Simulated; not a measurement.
# The band structure of InSe

A single layer of InSe with a hexagonal cell, 5.3 Å from its lowest to its highest nuclei; a = 4.037 Å in the plane. The plot shows bands calculated with the r²SCAN functional and spin–orbit coupling (a plane-wave cutoff of 500 eV and 12 × 12 × 1 k-points). Dots are the computed points. Zero is the top of the valence band.

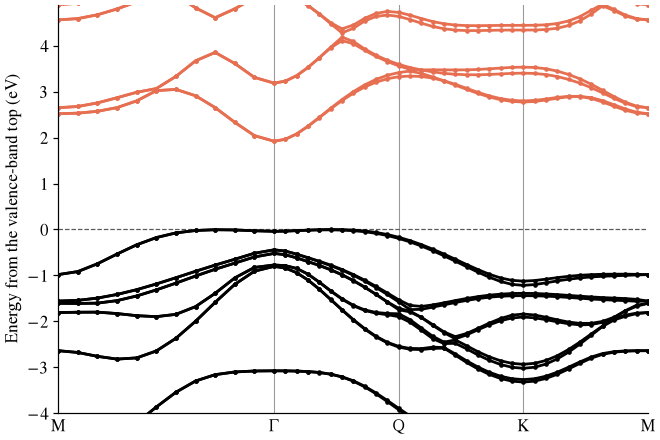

On the lines shown, the highest filled state is between Γ and Q (about 45 % of the way from Γ), the lowest empty one at Γ. The gap between them is 1.92 eV and indirect; the smallest vertical gap is 1.96 eV, at Γ. Another maximum, between Γ and M (about 27 % of the way from Γ), lies only 5 meV lower.

| point | highest filled (eV) | lowest empty (eV) | difference (eV) |
| --- | --- | --- | --- |
| M | −0.98 | 2.52 | 3.50 |
| Γ | −0.04 | 1.92 | 1.96 |
| Q | −0.17 | 3.33 | 3.49 |
| K | −1.12 | 2.77 | 3.90 |

Run time: 3.3 min on 4 threads of Arm Neoverse V2, shared host (SCF, fields at the nuclei and bands, r2SCAN, spin-orbit, InSe, 4 atoms, k-mesh 12×12×1, cutoff 500 eV).
